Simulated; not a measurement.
# ε₂ of NaH by r²SCAN and PBE

NaH (space group Fm3̄m, No. 225); a = 4.880 Å. The same cell was run with r²SCAN and PBE on 11 × 11 × 11 k-points, from independent transitions between the bands. The plot shows ε₂.

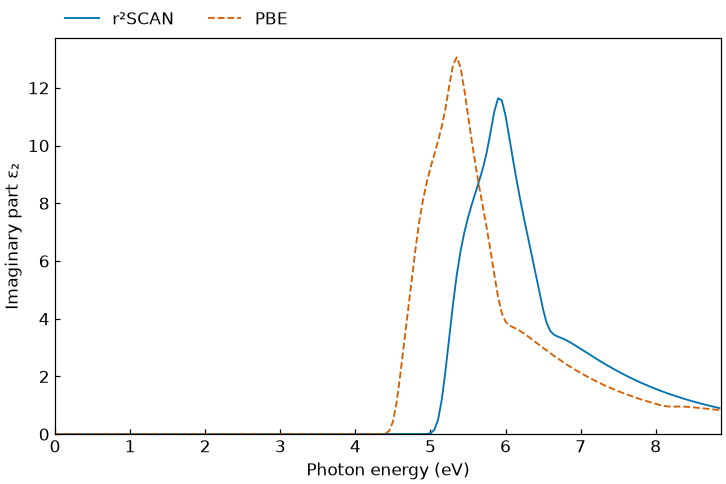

| functional | smallest vertical gap (eV) | ε∞ | one peak of ε₂ (eV) |
| --- | --- | --- | --- |
| r²SCAN | 5.24 | 2.84 | 5.9 |
| PBE | 4.66 | 3.17 | 5.3 |

r²SCAN opens the widest vertical gap, 5.24 eV, 0.58 eV more than PBE, and has the lowest ε∞. Moved up by 0.55 eV, the curve of PBE stays within 12 % of the tallest peak from that of r²SCAN. Small bumps can be left over from the k-mesh. No excitons are included, and in a crystal with so wide a gap they dominate the measured onset. Local fields are left out. With r²SCAN the smallest gap of all, 4.31 eV on the mesh, is indirect; the weak absorption that sets in there needs phonons and is missing here. All of these functionals as a rule give too small a gap.

Unless a measurement is named, the values are calculated.

Measured cost of the runs behind these results (SCF and optical response, NaH, 2 atoms, k-mesh 8×8×8, dense mesh 11×11×11), all on 2 threads of Arm Neoverse V1, shared host:

| level | cutoff | wall time |
| --- | --- | --- |
| PBE | 420 eV | 6.8 s |
| r2SCAN | 500 eV | 12 s |
